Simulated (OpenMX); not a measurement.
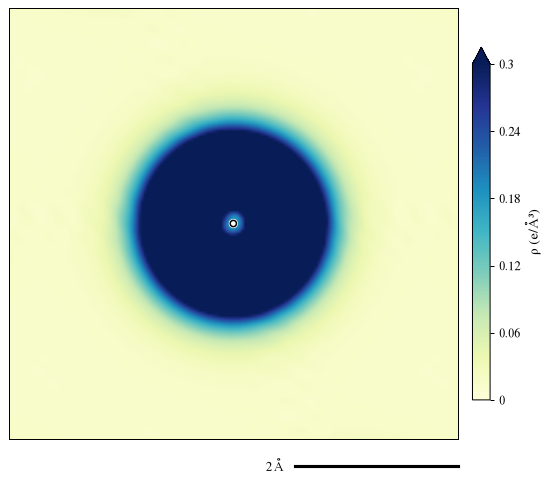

*Rb. Valence pseudo-density on the (100) plane of the conventional cell. Circles mark the nuclei in the plane (Rb).*

Space group P-1; changed on purpose from its base cell (cell strained at random at fixed volume).

Computed with OpenMX 3.8.5, OpenMX Kohn-Sham DFT of a periodic cell, PBE, OpenMX 2013 PBE set.

In a pseudopotential calculation such maps are meaningful between the atoms, not at the nuclei.

```xyz
1
Lattice="2.8387 2.7488 2.7078 -2.8433 -2.7815 2.7451 2.9209 -2.8264 -2.7124" Properties=species:S:1:pos:R:3 pbc="T T T"
Rb    2.8798   -0.0388   -0.0023
```

Q: Interpret the plot.

A:
- Atoms in the plane: Rb.
- Between the atoms the lowest density in this plane is 0.01 e/Å³.

Run time: the PBE single point behind this took 81 s of wall time on one thread of Intel Xeon 6975P-C (Granite Rapids). The command was `openmx Rb.dat -nt 1 > Rb.std`. The host was shared, so the time is rough.
